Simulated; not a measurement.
**Single-point calculation, with input and output: NbRu (charge −0.1)**

- system: NbRu (Pm-3m, 2 atoms in the cell, total charge −0.1)
- method: DFT PBE, scalar-relativistic, plane waves, PAW, no spin polarisation

The structure derives from an entry of the Crystallography Open Database.

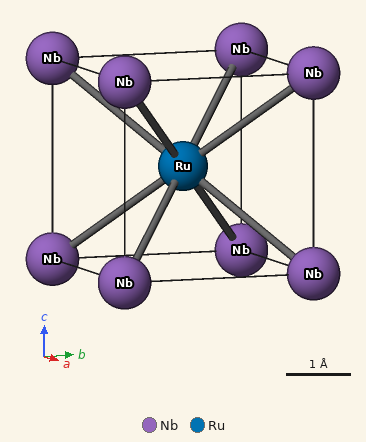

Figure 1. The input geometry (ball-and-stick view of the cell of the calculation, seen slightly off an axis). Near neighbours in the crystal (not all of them lie inside the picture): Nb has 8 Ru at 2.76 Å; Ru has 8 Nb at 2.76 Å.

**Input**
```yaml
crystal:
  lattice:
    - [3.184, 0.0, 0.0]
    - [0.0, 3.184, 0.0]
    - [0.0, 0.0, 3.184]
  atoms:
    - { symbol: Nb, position: [0.0, 0.0, 0.0] }
    - { symbol: Ru, position: [0.5, 0.5, 0.5] }
total_charge: -0.1
basis:
  ecutwfc: 500
  fft_grid_basis: typed
kpoints:
  mp_grid: { grid: [10, 10, 10] }
hamiltonian:
  xc: pbe
  pseudopotentials: { kind: paw }
scf:
  occupations: { method: gaussian, width: 0.05 }
output:
  forces: true
  stress: true
  eigenvalues: true
  bader: true
  write_density: true
  volumetric_format: npy
```

Hardware: 1 thread of Arm Neoverse N1, 98 GiB of memory available, shared host.

Run as:
```bash
dft run input.yaml --threads 1 --pin off --max-ram 2560MiB --backend cpu --events-out ev --progress --plain --runs-dir out
```

**Output**
```
Engine: dft, aarch64-unknown-linux-gnu
Pseudopotentials: kind: paw
Pseudopotential: Nb, paw, valence charge 13, recommended cutoff 420 eV (normal), Nb.paw
Pseudopotential: Ru, paw, valence charge 16, recommended cutoff 420 eV (normal), Ru.paw
Functional definition: PBE
  parameter kappa = 0.804
  parameter beta = 0.06672455060314922
  exchange = pbe_x(kappa = kappa, mu = beta*pi^2/3)
  correlation = pbe_c(beta = beta)
Crystal: 2 atoms, lattice volume = 32.279 Å³
Basis set: ecut = 500 eV, 799 PW (Γ), exchange–correlation on 48×48×48 points (8 copies of the dense FFT grid, shifted against one another)
Bands: 19, of which v1, the nominal top of the filled ones, is band 15 counted from 1 (14 counted from 0)
Symmetry: 48 space group operations
Space group: Pm-3m (ITA 221), of the structure as read, at distance tolerance 3.2e-5 Å
k-points: 56 of 1000
Non-local potential: Nb, projectors of the file, l = 0: 3, l = 1: 2, l = 2: 2, l = 3: 1
Non-local potential: Ru, projectors of the file, l = 0: 3, l = 1: 2, l = 2: 2, l = 3: 1
PAW form: soft (Blöchl's): semilocal exchange-correlation on the pseudo side does not see the compensation charge
PAW one-centre angular grid: Nb, 590 points (default); XC on 64 Gauss nodes
PAW one-centre angular grid: Ru, 590 points (default); XC on 64 Gauss nodes
Initial density: superposition of atomic densities (neutral atoms scaled as one to the charged cell's electrons: chi_scale 0, normalization atom), corrected by the library's trained network
Initial wavefunctions: pseudopotential atomic-orbital guess
Functional: x = pbe(κ = 0.804, μ = 0.2195149727645171), c = pbe(β = 0.06672455060314922)
SCF iter   1: F=—  HF=-10429.267487 eV  |F-HF|=—  |Δ(HF+E_count)|=         —  Δρ=1.83e-2  dr2=1.56e-1  ethr=1.77e-3  ⟨swp⟩=5.1  Hψ=4436  notcnv=0
preconditioner: auto → none  [metal: Δε(μ)=0.022 eV  Ē_g=4.937 eV  σ=0.050 eV  W_gap=0.24  n_scr=6 (ndim 8)  ℏωp=23.7 eV  f_vac=0.000  D(μ)=4.67/eV (n_scr^D=80)  sad-step TF]
SCF iter   2: F=—  HF=-10429.254392 eV  |F-HF|=—  |Δ(HF+E_count)|=   1.31e-2  Δρ=1.00e-2  dr2=5.40e-2  ethr=5.37e-4  ⟨swp⟩=1.9  Hψ=1682  notcnv=0  defer=15
SCF iter   3: F=—  HF=-10429.249120 eV  |F-HF|=—  |Δ(HF+E_count)|=   5.27e-3  Δρ=1.79e-3  dr2=1.45e-3  ethr=1.86e-4  ⟨swp⟩=1.9  Hψ=1269  notcnv=0  defer=15
SCF iter   4: F=—  HF=-10429.249004 eV  |F-HF|=—  |Δ(HF+E_count)|=   1.16e-4  Δρ=2.07e-4  dr2=7.47e-6  ethr=4.98e-6  ⟨swp⟩=2.3  Hψ=1673  notcnv=0  defer=15
SCF iter   5: F=—  HF=-10429.249000 eV  |F-HF|=—  |Δ(HF+E_count)|=   4.06e-6  Δρ=2.31e-5  dr2=5.72e-8  ethr=2.57e-8  ⟨swp⟩=2.4  Hψ=1855  notcnv=0  defer=15
SCF iter   6: F=-10429.249000 eV  HF=-10429.249000 eV  |F-HF|=1.79e-8  |Δ(HF+E_count)|=   2.62e-8  Δρ=6.40e-6  dr2=2.02e-8  ethr=1.97e-10  ⟨swp⟩=3.1  Hψ=4095  notcnv=0
SCF 1 converged in 6 iterations: F = -10429.249000 eV  dr2 = 2.02e-8
  greatest PAW one-centre occupation: 0.998 electrons in one spin orbital (limit 2), on the Nb atom at site 0 (counted from 0), in its partial waves of l = 0
SCF converged after 6 iterations
Free energy (F): -10429.249000 eV
Harris-Foulkes:  -10429.249000 eV  (|F-HF|=1.79e-8)
Internal energy: -10429.244732 eV  (E = F + TS)
E sigma→0 (E₀):  -10429.246866 eV
Entropy (-TS):   -0.004268 eV (-2.134 meV/atom)
Fermi energy:    20.553661 eV
--- Per-component energies (eV) ---
  E_band       = -150.181826
  E_kinetic    = 911.175753
  E_local      = -2100.316194  (includes V_loc(G=0)·N_el)
  E_nonlocal   = 462.937579
  E_hartree    = 679.840714
  E_xc         = -367.272228
  E_vxc        = -453.666109  (∫ρ·V_xc dr)
  E_paw        = -6534.512452  (= ΣΔE_a)
  E_vpaw       = -329.998455  (= ΣTr[D̂ρ^β])
  E_aug_tail   = 0.000092  (compensation charges beyond the density's cutoff)
  E_ewald      = -3481.097996
  E_smearing   = -0.004268  (= −TS)
  E_closure    = -0.000000  (closes the sum)
  E_deformation_potential = -2.757495  (in the stress; not in F)
  Σ components = -10429.249000   (vs F -10429.249000, Δ=0.00e0)
--- Forces (eV/Å), atoms counted from 1 ---
  atom   1  Nb    -0.00000000     0.00000000    -0.00000000
  atom   2  Ru     0.00000000     0.00000000    -0.00000000
  max |Σ_I F_I| component: 8.22e-29 eV/Å
--- Stress (GPa, compression-positive) ---
       -3.760586       0.000000      -0.000000
        0.000000      -3.760586      -0.000000
        0.000000      -0.000000      -3.760586
  P = ⅓ Tr σ = -3.7606 GPa (-37.606 kbar)
--- Band table (eV; the first three rows and the last of 56) ---
  k-point 0: bands = ["-52.5269", "-35.0473", "-22.5022", "-22.5022", "-22.5022", "-10.9295", "-10.9295", "-10.9295", "12.9508", "14.8723", "14.8723", "18.2557", "18.2557", "18.2557", "21.3386", "21.3386", "23.8745", "23.8745", "23.8745"]
  k-point 1: bands = ["-52.5262", "-35.0450", "-22.5104", "-22.5009", "-22.5009", "-10.9677", "-10.9289", "-10.9289", "13.1617", "14.9779", "15.0406", "18.2407", "18.2407", "18.3264", "21.1044", "21.4243", "23.3319", "23.3319", "23.7343"]
  k-point 2: bands = ["-52.5245", "-35.0390", "-22.5318", "-22.4973", "-22.4973", "-11.0666", "-10.9274", "-10.9274", "13.7601", "15.2894", "15.4926", "18.2170", "18.2170", "18.5275", "20.4724", "21.6426", "22.2761", "22.2761", "23.3559"]
  k-point 55: bands = ["-52.5070", "-34.9598", "-22.5796", "-22.5796", "-22.5796", "-11.2416", "-11.2416", "-11.2416", "17.0953", "17.0953", "17.0953", "17.6477", "17.6477", "17.6477", "20.3529", "20.3529", "23.8386", "23.8386", "27.4985"]
--- Bader charges: 2 sites ---
  site symbol  charge [e]  shift [e]
     0     Nb      0.9720     0.0003
     1     Ru     -1.0720     0.0003
  estimated error of the sums over rays = 4.0e-4 e
```

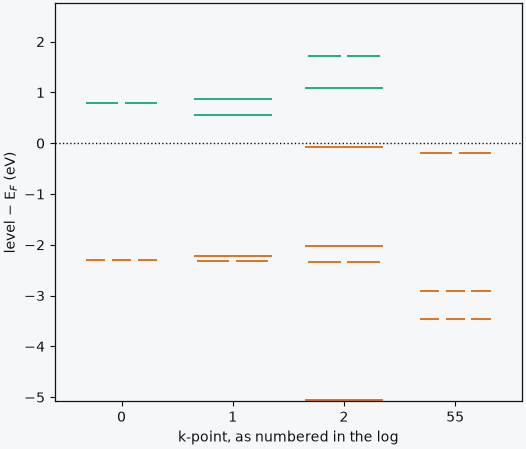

Figure 2. Kohn–Sham levels near the Fermi level (dotted) at the few k-points that the log prints; levels within 0.02 eV of each other stand side by side. The system is metallic on the full mesh.

**Summary**

```csv
quantity,value
outcome,converged
space group (tolerance 0.01 Å),Pm-3m (221)
electrons treated,29.100
free energy,−10429.2490 eV
Fermi energy,20.554 eV
gap on the k-point mesh,none (metallic)
pressure,−3.76 GPa
largest force (length of the vector),under 0.001 eV/Å
wall time,22 s
peak memory,0.33 GiB
```
